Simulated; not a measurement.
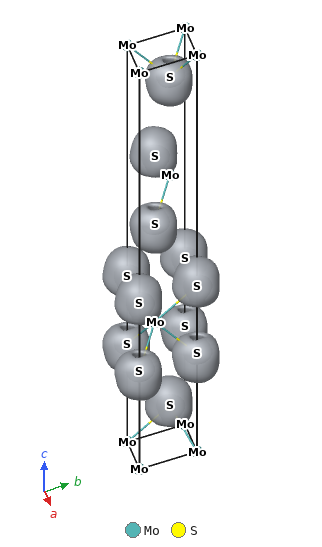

Figure 1: MoS2. Isosurface of the ELF at 0.75 (grey), seen at an oblique angle. Only the valence region is drawn (cores and ρ < 0.01 e/Å³ removed). Sticks mark near contacts.

Space group R3m; computed without spin polarisation.

Method: DFT, LDA, PAW with the program's default frozen-core files, scalar-relativistic; relaxation of atoms.

In a PAW calculation such maps are meaningful between the atoms, not at the nuclei.

Question: Where are the electrons localised?

Answer: The surface consists of six regions wrapped around S (the valence shell of each), counted in one cell of 9 atoms. Any copies at cell faces, edges or corners count once. Along the contacts the grid gives the following. Mo–S (2.39 Å): the ELF peaks at about 0.85 in the valence shell of S, 0.8 Å from its nucleus, and is about 0.45 at the midpoint.

Timing: the LDA relaxation behind this (3 atoms in its input) needed 4.5 s of wall time on 2 threads of Arm Neoverse V2, with a peak memory of 0.34 GiB. The host was shared, and the program was a development build.
